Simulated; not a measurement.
# Where the states of an AlN(100) film live

A slab of AlN (space group P6₃mc) with (100) faces, 10 atomic planes thick (a = 3.113 Å and b = 4.981 Å in the plane). Dots are coloured by the share of each state in the outer layers of the two faces and the vacuum beyond; lines join the levels by number. Taken from a PBEsol calculation by the program (a plane-wave cutoff of 420 eV and 8 × 6 × 1 k-points). Zero is the highest filled state on the path.

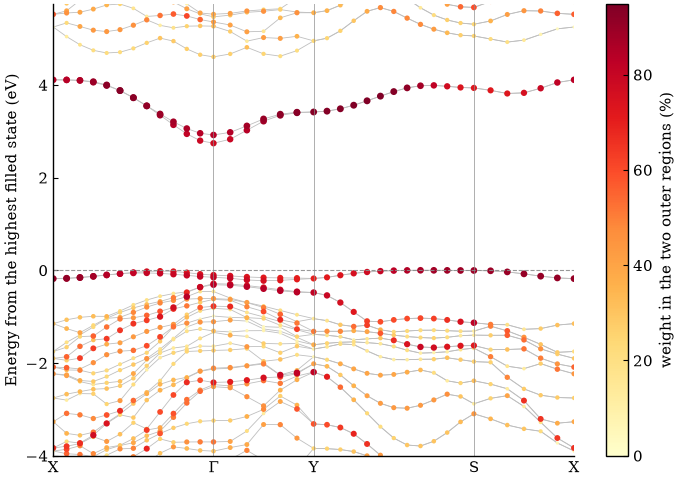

**Which states would you call surface states, and how can you tell?** Those with their weight in the outer layers and next to none in the middle, such as the level at 3.42 eV at Y.

**Why are there so many separate lines?** The slab is 10 atomic planes thick, so each bulk band appears as a bundle of standing waves across the film.

Levels at the labelled points that keep to the outer layers:

| point | energy (eV) | weight in the two outer regions (%) | weight in the middle region (%) |
| --- | --- | --- | --- |
| Y | 3.42 | 94 | 1 |
| X | −0.18 | 90 | 2 |
| S | 0.00 | 89 | 1 |
| Γ | −0.31 | 83 | 0 |

For comparison, half of all levels shown have more than 39 % of their weight in the outer regions and more than 21 % in the middle one. In a film of 10 planes other surface states can reach the middle too and so miss this list.

Spin–orbit coupling is left out.

Cost of the run (SCF, states at listed k-points and DOS, PBEsol, AlN, 20 atoms, k-mesh 8×6×1, cutoff 420 eV): 2 min of wall time on 4 threads of AMD EPYC 7571, shared host.
